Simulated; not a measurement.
## Lattice dynamics of Sr3SnO (Pm-3m)

Task: relax Sr3SnO (Pm-3m), then find its harmonic phonons.

Main program and level: unnamed code; DFT PBEsol, scalar-relativistic, plane waves, PAW; PAW set soft_1.

## Step 1: The starting structure

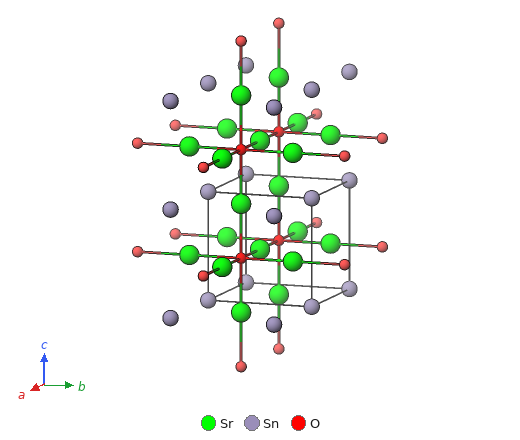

Start, viewed slightly off an axis; strontium green, tin purple, oxygen red. 2×1×2 cells are drawn. Some periodic images of atoms are drawn too.

## Step 2: Relaxation

Harmonic phonons are second derivatives at a point where the forces vanish, and they are wanted at zero stress, so atoms and cell are relaxed first.

Input file input.yaml:

```yaml
crystal:
  lattice:
    - [5.12, 0.0, 0.0]
    - [0.0, 5.12, 0.0]
    - [0.0, 0.0, 5.12]
  atoms:
    - { symbol: Sr, position: [0.0, 0.5, 0.5] }
    - { symbol: Sr, position: [0.5, 0.0, 0.5] }
    - { symbol: Sr, position: [0.5, 0.5, 0.0] }
    - { symbol: Sn, position: [0.0, 0.0, 0.0] }
    - { symbol: O, position: [0.5, 0.5, 0.5] }
kpoints:
  mp_grid: { grid: [8, 8, 8] }
hamiltonian:
  xc: pbesol
  pseudopotentials: { kind: paw, paw: { folder: soft_1 }, xc_functional: pbe }
scf:
  occupations: { method: gaussian, width: 0.1 }
output:
  forces: true
  stress: true
  eigenvalues: true
relax:
  adjacent_minimum: "off"
  f_tol: 0.005
  max_steps: 80
  cell: { stress_tol: 0.05 }
```

Command:

```console
dft run input.yaml --threads 4 --pin off --max-ram 8192MiB --backend cpu --events-out ev --progress --plain --runs-dir out
```

Numbers of over 12 decimals in the logs are rounded to 6 here.

Log:

```text
Engine: dft, x86_64-unknown-linux-gnu
Pseudopotentials: kind: paw
Pseudopotential: Sr, paw, valence charge 10, recommended cutoff 420 eV (normal), soft_1/Sr.paw
Pseudopotential: Sn, paw, valence charge 14, recommended cutoff 420 eV (normal), soft_1/Sn.paw
Pseudopotential: O, paw, valence charge 6, recommended cutoff 420 eV (normal), soft_1/O.paw
Functional definition: PBEsol
  exchange = pbesol_x
  correlation = pbesol_c
Crystal: 5 atoms, lattice volume = 134.218 Å³
Basis set: ecut = 420 eV, 2601 PW (Γ), exchange–correlation on 72×72×72 points (8 copies of the dense FFT grid, shifted against one another)
Bands: 30, of which v1, the nominal top of the filled ones, is band 25 counted from 1 (24 counted from 0)
Symmetry: 48 space group operations
Space group: Pm-3m (ITA 221), of the structure as read, at distance tolerance 5.1e-5 Å
k-points: 35 of 512
Non-local potential: Sr, projectors of the file, l = 0: 3, l = 1: 2, l = 2: 2
Non-local potential: Sn, projectors of the file, l = 0: 2, l = 1: 2, l = 2: 2, l = 3: 1
Non-local potential: O, projectors of the file, l = 0: 2, l = 1: 2, l = 2: 1
PAW form: soft (Blöchl's): semilocal exchange-correlation on the pseudo side does not see the compensation charge
PAW frozen core: Sr, regenerated for the run's functional, and the local potential with it (the file was generated under x = pbe(κ = 0.804, μ = 0.219515), c = pbe(β = 0.066725))
PAW frozen core: Sn, regenerated for the run's functional, and the local potential with it (the file was generated under x = pbe(κ = 0.804, μ = 0.219515), c = pbe(β = 0.066725))
PAW frozen core: O, regenerated for the run's functional, and the local potential with it (the file was generated under x = pbe(κ = 0.804, μ = 0.219515), c = pbe(β = 0.066725))
PAW one-centre angular grid: Sr, 110 points (default); XC on 64 Gauss nodes
PAW one-centre angular grid: Sn, 590 points (default); XC on 64 Gauss nodes
PAW one-centre angular grid: O, 110 points (default); XC on 64 Gauss nodes
Initial density: superposition of atomic densities (chi_scale 0.1, normalization cell, long waves kept (reshape's long-wave potential 0.00 eV rms))
Initial wavefunctions: pseudopotential atomic-orbital guess
Functional: x = pbesol(κ = 0.804, μ = 0.123457), c = pbesol(β = 0.046)
SCF iter   1: F=—  HF=-16995.501788 eV  |F-HF|=—  |Δ(HF+E_count)|=         —  Δρ=1.05e-1  dr2=1.61e1  ethr=3.10e-3  ⟨swp⟩=10.0  Hψ=6292  notcnv=0
preconditioner: auto → Kerker (q_TF=auto, 2.314 Å⁻¹)  [metal: Δε(μ)=0.120 eV  Ē_g=14.923 eV  σ=0.100 eV  W_gap=0.48  n_scr=26 (ndim 8)  ℏωp=21.3 eV  f_vac=0.000  D(μ)=0.35/eV (n_scr^D=0)]
SCF iter   2: F=—  HF=-16992.987805 eV  |F-HF|=—  |Δ(HF+E_count)|=    2.51e0  Δρ=4.29e-2  dr2=1.78e0  ethr=3.10e-3  ⟨swp⟩=4.0  Hψ=2686  notcnv=0  defer=30
[...]
preconditioner: auto → Resta (q_TF=auto, 2.320 Å⁻¹)  ε∞=2.9  [insulator: Δε(μ)=0.134 eV  Ē_g=15.594 eV  σ=0.100 eV  W_gap=0.61  n_scr=26 (ndim 8)  ℏωp=21.4 eV  f_vac=0.000  D(μ)=0.22/eV (n_scr^D=0)  ε∞_Penn≈2.9]
SCF iter   2: F=—  HF=-16992.721164 eV  |F-HF|=—  |Δ(HF+E_count)|=   1.60e-4  Δρ=2.00e-5  dr2=1.84e-7  ethr=1.04e-9  ⟨swp⟩=3.3  Hψ=2532  notcnv=0
SCF iter   3: F=—  HF=-16992.721164 eV  |F-HF|=—  |Δ(HF+E_count)|=   8.97e-8  Δρ=1.09e-5  dr2=4.07e-8  ethr=3.67e-10  ⟨swp⟩=2.0  Hψ=1431  notcnv=0
SCF iter   4: F=—  HF=-16992.721164 eV  |F-HF|=—  |Δ(HF+E_count)|=   3.13e-8  Δρ=1.05e-6  dr2=1.06e-9  ethr=8.13e-11  ⟨swp⟩=2.1  Hψ=1569  notcnv=0
SCF iter   5: F=—  HF=-16992.721164 eV  |F-HF|=—  |Δ(HF+E_count)|=  5.38e-10  Δρ=3.52e-7  dr2=1.59e-10  ethr=2.11e-12  ⟨swp⟩=2.1  Hψ=1268  notcnv=0
SCF iter   6: F=-16992.721164 eV  HF=-16992.721164 eV  |F-HF|=1.09e-11  |Δ(HF+E_count)|=  6.55e-11  Δρ=7.05e-8  dr2=2.33e-12  ethr=1.00e-12  ⟨swp⟩=6.2  Hψ=4483  notcnv=0
SCF 4 converged in 6 iterations: F = -16992.721164 eV  dr2 = 2.33e-12
relax step   4: F+E_penalty+E_count = -16992.72116405 eV  Δ(F+E_penalty+E_count) = +7.861e-4 eV  max|allowed force component| = 5.476e-30 eV/Å  Δτ_max = 0.0000 Å  P = -0.022 GPa  Ω = 132.099 Å³  stress off target by 2.22e-2 GPa  SCF on the basis re-selected at this cell (its energy is not comparable with the rows above)  (6 SCF iters)
basis re-selected at this cell: Δ(F+E_penalty+E_count) = +7.861e-4 eV, ΔP = -0.010 GPa vs the last step (what re-selecting the basis moved, of the pressure what is left beyond the Pulay correction that the steps carried, after the strain that the cell walked since its last selection, with what the two solves' SCF thresholds leave and, on support functions, any second-order correction that the steps lacked; it is no m [...]
SCF converged after 6 iterations
Free energy (F): -16992.721164 eV
Harris-Foulkes:  -16992.721164 eV  (|F-HF|=1.09e-11)
Internal energy: -16992.720083 eV  (E = F + TS)
E sigma→0 (E₀):  -16992.720624 eV
Entropy (-TS):   -0.001081 eV (-0.216 meV/atom)
Fermi energy:    9.422202 eV
--- Per-component energies (eV) ---
  E_band       = -346.265956
  E_kinetic    = 1039.089520
  E_local      = -3416.513381  (includes V_loc(G=0)·N_el)
  E_nonlocal   = 902.005653
  E_hartree    = 1133.144306
  E_xc         = -719.039441
  E_vxc        = -640.546351  (∫ρ·V_xc dr)
  E_paw        = -12373.112719  (= ΣΔE_a)
  E_vpaw       = -496.590997  (= ΣTr[D̂ρ^β])
  E_aug_tail   = 0.001010  (compensation charges beyond the density's cutoff)
  E_ewald      = -3559.018202
  E_core_change = 0.723171  (= ΣΔE_core)
  E_smearing   = -0.001081  (= −TS)
  E_closure    = 0.000000  (closes the sum)
  Σ components = -16992.721164   (vs F -16992.721164, Δ=0.00e0)
--- Forces (eV/Å), atoms counted from 1 ---
  atom   1  Sr    -0.00000000     0.00000000     0.00000000
  atom   2  Sr    -0.00000000    -0.00000000    -0.00000000
  atom   3  Sr     0.00000000     0.00000000    -0.00000000
  atom   4  Sn     0.00000000     0.00000000     0.00000000
  atom   5  O      0.00000000     0.00000000     0.00000000
  max |Σ_I F_I| component: 9.43e-30 eV/Å
--- Stress (GPa, compression-positive) ---
       -0.022181       0.000000      -0.000000
        0.000000      -0.022181       0.000000
       -0.000000       0.000000      -0.022181
  P = ⅓ Tr σ = -0.0222 GPa (-0.222 kbar)
--- Band table (eV; the first three rows and the last of 35) ---
  k-point 0: bands = [... 21 lower, 5.9722, 9.3220, 9.3220, 9.6328, 9.6328, 9.6328, 10.0520, 10.0520, ... 1 higher]
  k-point 1: bands = [... 21 lower, 5.9517, 8.5239, 9.3134, 9.3134, 9.4561, 9.9990, 10.1073, 10.4920, ... 1 higher]
  k-point 2: bands = [... 21 lower, 5.9043, 7.5615, 8.9659, 8.9659, 9.8336, 10.2599, 10.4566, 11.2041, ... 1 higher]
  k-point 34: bands = [... 21 lower, 4.4879, 8.4745, 8.4745, 8.4745, 10.3773, 10.3773, 10.3773, 12.3581, ... 1 higher]
--- Relaxed structure (3 steps of the walk, 3 accepted, 1 SCFs on fresh bases) ---
  F+E_penalty+E_count = -16992.72116405 eV   max|allowed force component| = 5.476e-30 eV/Å   (the final SCF, on the basis selected at the relaxed cell)
  cell:  # Å, volume = 132.0994 Å³
    - [5.092921, 0, 0]
    - [0, 5.092921, 0.0]
    - [0, 0.0, 5.092921]
  atoms:
    - { symbol: Sr, position: [0, 0.5, 0.5] }
    - { symbol: Sr, position: [0.5, 0, 0.5] }
    - { symbol: Sr, position: [0.5, 0.5, 0] }
    - { symbol: Sn, position: [0, 0, 0] }
    - { symbol: O, position: [0.5, 0.5, 0.5] }
```

Wall time 22 s (4 threads of Intel Xeon at 2.50GHz (Skylake/Cascade Lake), shared host); peak memory 0.54 GiB.

The steps of the relaxation:

| step | energy less that of the first step (eV) | largest force component (eV/Å) | pressure (GPa) | volume (Å³) |
| --- | --- | --- | --- | --- |
| 1 | 0.0000 | 0.0000 | -0.77 | 134.22 |
| 2 | -0.0049 | 0.0000 | 0.46 | 130.88 |
| 3 | -0.0061 | 0.0000 | -0.01 | 132.10 |
| 4* | -0.0053 | 0.0000 | -0.02 | 132.10 |

Relaxation steps marked * repeat the geometry before them on a plane-wave basis chosen anew for their cell, so energy and pressure can jump there.

The run keeps the 48 symmetry operations that it works with, so distortions that break them were not tested.

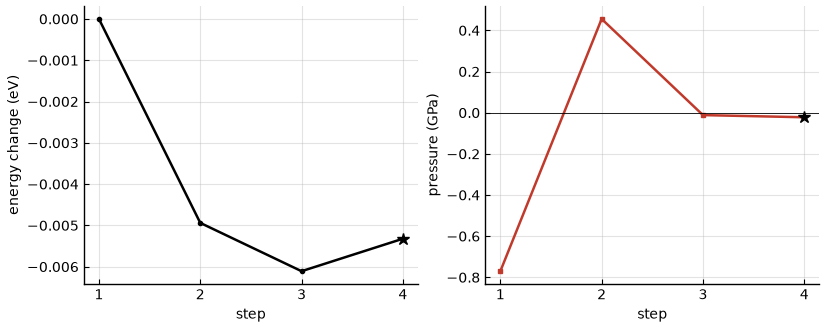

Energy and pressure along the relaxation. Stars mark steps on a basis chosen anew.

| conventional cell, symmetrised | before | after | change |
| --- | --- | --- | --- |
| a (Å) | 5.120 | 5.093 | -0.5 % |
| b (Å) | 5.120 | 5.093 | -0.5 % |
| c (Å) | 5.120 | 5.093 | -0.5 % |
| volume (Å³/atom) | 26.84 | 26.42 | -1.6 % |

Final coordinates:

```xyz
5
Lattice="5.0929 0.0000 0.0000 0.0000 5.0929 0.0000 0.0000 0.0000 5.0929" Properties=species:S:1:pos:R:3 pbc="T T T"
Sr    0.0000    2.5465    2.5465
Sr    2.5465    0.0000    2.5465
Sr    2.5465    2.5465    0.0000
Sn    0.0000    0.0000    0.0000
O     2.5465    2.5465    2.5465
```

Numbers from this step:

| Item | Value |
| --- | --- |
| pressure | -0.02218 GPa |
| volume per atom | 26.42 Å³ |
| gap on the k-mesh | 0 eV |

In this step the volume went from 26.84 to 26.42 Å³/atom.

## Step 3: Relaxing to small forces for the phonons

Phonons need a cell at rest on their own settings, so the relaxation is repeated with tight tolerances on forces and stress, using the mesh and the filling of the phonon run that follows.

input.yaml, the sections that differ from step 2:

```yaml
crystal:
  lattice:
    - [5.0929212776, 0.0, 0.0]
    - [0.0, 5.0929212776, 0.0]
    - [0.0, 0.0, 5.0929212776]
  atoms:
    - { symbol: Sr, position: [0.0, 0.5, 0.5] }
    - { symbol: Sr, position: [0.5, 0.0, 0.5] }
    - { symbol: Sr, position: [0.5, 0.5, 0.0] }
    - { symbol: Sn, position: [0.0, 0.0, 0.0] }
    - { symbol: O, position: [0.5, 0.5, 0.5] }
scf:
  occupations: { method: methfessel_paxton, width: 0.2 }
relax:
  adjacent_minimum: "off"
  f_tol: 0.001
  max_steps: 60
  cell: { stress_tol: 0.01 }
# kpoints, hamiltonian, output: as in step 2
```

Log:

```text
[...]
Crystal: 5 atoms, lattice volume = 132.099 Å³
Basis set: ecut = 420 eV, 2553 PW (Γ), exchange–correlation on 72×72×72 points (8 copies of the dense FFT grid, shifted against one another)
Bands: 30, of which v1, the nominal top of the filled ones, is band 25 counted from 1 (24 counted from 0)
Symmetry: 48 space group operations
[...]
k-points: 35 of 512
[...]
--- Relaxed structure (3 steps of the walk, 3 accepted, 1 SCFs on fresh bases) ---
[...]
cell:  # Å, volume = 132.0364 Å³
    - [5.092112, 0, 0]
    - [0, 5.092112, 0.0]
    - [0, 0.0, 5.092112]
  atoms:
    - { symbol: Sr, position: [0, 0.5, 0.5] }
    - { symbol: Sr, position: [0.5, 0, 0.5] }
    - { symbol: Sr, position: [0.5, 0.5, 0] }
    - { symbol: Sn, position: [0, 0, 0] }
    - { symbol: O, position: [0.5, 0.5, 0.5] }
[key lines of the parts left out:]
SCF converged after 7 iterations
Free energy (F): -16992.720488 eV
Fermi energy:    9.436616 eV
P = ⅓ Tr σ = -0.0003 GPa (-0.003 kbar)
```

Wall time 23 s (4 threads); peak memory 0.53 GiB.

Little changed from the start: no atom moved by 0.005 Å and no cell edge by 0.1 %.

This step gave:

| Property | Result |
| --- | --- |
| pressure | -3.46e-4 GPa |
| volume per atom | 26.41 Å³ |

The forces vanish by symmetry and the pressure is 0.000 GPa, within the tolerances set. The cell now holds 26.41 Å³/atom.

## Step 4: Zone-centre response

The zone centre comes first: it holds the modes that light can see, as far as symmetry allows. No field response is asked, since the mesh shows no gap.

input.yaml, the sections that differ from step 3:

```yaml
crystal:
  lattice:
    - [5.0921117534, 0.0, 0.0]
    - [0.0, 5.0921117534, 0.0]
    - [0.0, 0.0, 5.0921117534]
  atoms:
    - { symbol: Sr, position: [0.0, 0.5, 0.5] }
    - { symbol: Sr, position: [0.5, 0.0, 0.5] }
    - { symbol: Sr, position: [0.5, 0.5, 0.0] }
    - { symbol: Sn, position: [0.0, 0.0, 0.0] }
    - { symbol: O, position: [0.5, 0.5, 0.5] }
output:
  eigenvalues: true
phonons:
  method: dfpt
# kpoints, hamiltonian, scf: as in step 3
# relax: removed
```

Log:

```text
zone centre: on kpoints.mp_grid the ground state, and the responses unless they are solved on pairs of k-points, stand on 125 of the mesh's 512 k-points, reduced under 8 symmetry operations, with k and −k counted as one. Each operation leaves every solved displacement unchanged or reverses it
[...]
Crystal: 5 atoms, lattice volume = 132.036 Å³
Basis set: ecut = 420 eV, 2553 PW (Γ), exchange–correlation on 72×72×72 points (8 copies of the dense FFT grid, shifted against one another)
Bands: 30, of which v1, the nominal top of the filled ones, is band 25 counted from 1 (24 counted from 0)
Symmetry: 48 space group operations
k-points: 125 of 512 (irreducible under 8 space group operations)
[...]
SCF iter   1: F=—  HF=-16995.416093 eV  |F-HF|=—  |Δ(HF+E_count)|=         —  Δρ=1.04e-1  dr2=1.53e1  ethr=3.10e-3  ⟨swp⟩=9.9  Hψ=48883  notcnv=0
automatic band count: the SCF goes on with 35 bands, as 30 were too few: they end inside the smearing window of the response
[...]
SCF iter   2: F=—  HF=-16993.083669 eV  |F-HF|=—  |Δ(HF+E_count)|=    2.33e0  S|Δr|=    0.00e0  Δρ=3.31e-2  dr2=2.04e0  ethr=3.10e-3  ⟨swp⟩=3.0  Hψ=9585  notcnv=0  defer=510
[...]
SCF iter  11: F=-16992.720488 eV  HF=-16992.720488 eV  |F-HF|=1.09e-11  |Δ(HF+E_count)|=  7.28e-12  S|Δr|=    0.00e0  Δρ=7.27e-8  dr2=5.36e-12  ethr=1.00e-12  ⟨swp⟩=16.6  Hψ=30168  notcnv=0
SCF 1 converged in 11 iterations: F = -16992.720488 eV  dr2 = 5.36e-12
[...]
DFPT response loops at Γ: preconditioner auto → Kerker (q_TF=auto, 2.321 Å⁻¹) (partly filled bands, converged f_vac=0.000); β = 1.00, the filter's whole step (`scf.mixing.beta` (0.50) is not read by the response loops under this deck's `scf.mixing.preconditioner`; to damp them name `kerker` or `kerker_dos`, under which they read `scf.mixing.beta`, and type it under 1.00, their step now; both keys bind the ground state too); Broyden in place of MSR1
SCF converged after 11 iterations
[...]
Free energy (F): -16992.720488 eV
[...]
Internal energy: -16992.720923 eV  (E = F + TS)
E sigma→0 (E₀):  -16992.720597 eV
Entropy (-TS):   0.000436 eV (0.087 meV/atom)
Fermi energy:    9.436616 eV
[...]
--- Band table (eV; the first three rows and the last of 125) ---
  k-point 0: bands = [... 21 lower, 5.9771, 9.3269, 9.3269, 9.6386, 9.6386, 9.6386, 10.0568, 10.0568, ... 6 higher]
  k-point 1: bands = [... 21 lower, 5.9567, 8.5291, 9.3188, 9.3188, 9.4611, 10.0049, 10.1121, 10.4973, ... 6 higher]
  k-point 2: bands = [... 21 lower, 5.9092, 7.5666, 8.9710, 8.9710, 9.8388, 10.2648, 10.4628, 11.2097, ... 6 higher]
  k-point 124: bands = [... 21 lower, 4.4915, 8.4801, 8.4801, 8.4801, 10.3832, 10.3832, 10.3832, 12.3640, ... 6 higher]
--- Phonons (Γ-DFPT): 4 representative perturbations + reference, on 125 of 512 k-points (Σ response iterations 12) ---
  k mesh reduced under 8 symmetry operations, with k and −k counted as one. Each operation leaves every solved displacement unchanged or reverses it
  ASR residual: 9.084e-5 → 0.000e0 eV/Å²; symmetrization residual: 3.232e-6 eV/Å²
  ASR residual per site (eV/Å²): 6.48e-5 6.48e-5 6.48e-5 1.49e-5 9.08e-5
  Γ frequencies (cm⁻¹): 0.00 0.00 0.00 85.45 85.45 85.45 85.47 85.47 85.47 160.42 160.42 160.42 246.74 246.74 246.74
  non-analytic LO–TO correction: not included (Born effective charges unavailable; polar crystals: no LO–TO splitting at Γ)
```

Elapsed: 2.2 min, on 4 threads; peak memory 1.8 GiB; 7.8 min of CPU time.

Reading the cycles: dr2 is the Hartree energy of the density residual (eV), the measure of convergence; HF is the Harris–Foulkes estimate of the energy, which meets the free energy F at convergence.

This step gave:

* sum-rule residual before enforcement: 9.08e-5 eV/Å²
* point group: m-3m
* highest optical mode at the zone centre (no LO-TO term): 246.7 cm⁻¹
* lowest optical zone-centre mode: 85.45 cm⁻¹

Patterns of degenerate modes are one choice out of their space. The modes at Γ (shares of kinetic energy by element, %):

| mode | frequency (cm⁻¹) | symmetry | Sr % | Sn % | O % |
| --- | --- | --- | --- | --- | --- |
| 1 | 0.0 | acoustic | 66 | 30 | 4 |
| 2 | 0.0 | acoustic | 66 | 30 | 4 |
| 3 | 0.0 | acoustic | 66 | 30 | 4 |
| 4 | 85.5 | not assigned | 30 | 70 | 0 |
| 5 | 85.5 | not assigned | 30 | 70 | 0 |
| 6 | 85.5 | not assigned | 30 | 70 | 0 |
| 7 | 85.5 | not assigned | 100 | 0 | 0 |
| 8 | 85.5 | not assigned | 100 | 0 | 0 |
| 9 | 85.5 | not assigned | 100 | 0 | 0 |
| 10 | 160.4 | T1u | 100 | 0 | 0 |
| 11 | 160.4 | T1u | 100 | 0 | 0 |
| 12 | 160.4 | T1u | 100 | 0 | 0 |
| 13 | 246.7 | T1u | 4 | 0 | 96 |
| 14 | 246.7 | T1u | 4 | 0 | 96 |
| 15 | 246.7 | T1u | 4 | 0 | 96 |

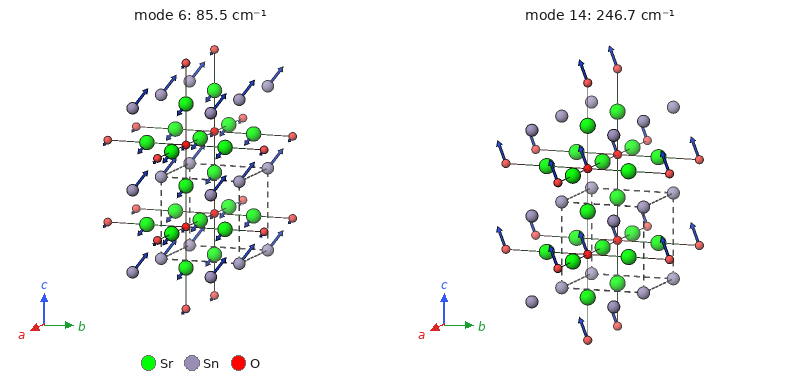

Displacement patterns of modes 6 and 14 at Γ; arrows are exaggerated. 2×1×2 cells are drawn. Some periodic images of atoms are drawn too.

Before it was imposed, the acoustic sum rule was missed by 9.1e-5 eV/Å². Small misses are needed for a sound result but don't prove that mesh and cutoff are converged. The lowest optical mode is real, 85.5 cm⁻¹.

[end of part 1 of 2]

[Logs are printed without paths, hosts, clocks, repeated set-up lines and the standing remarks that a program may print on its own settings, such as how far it seeks lower states.]

[Hosts, paths, dates, database ids (printed as entryN), source tags and the programs' standing remarks are cut or masked in the printed files.]
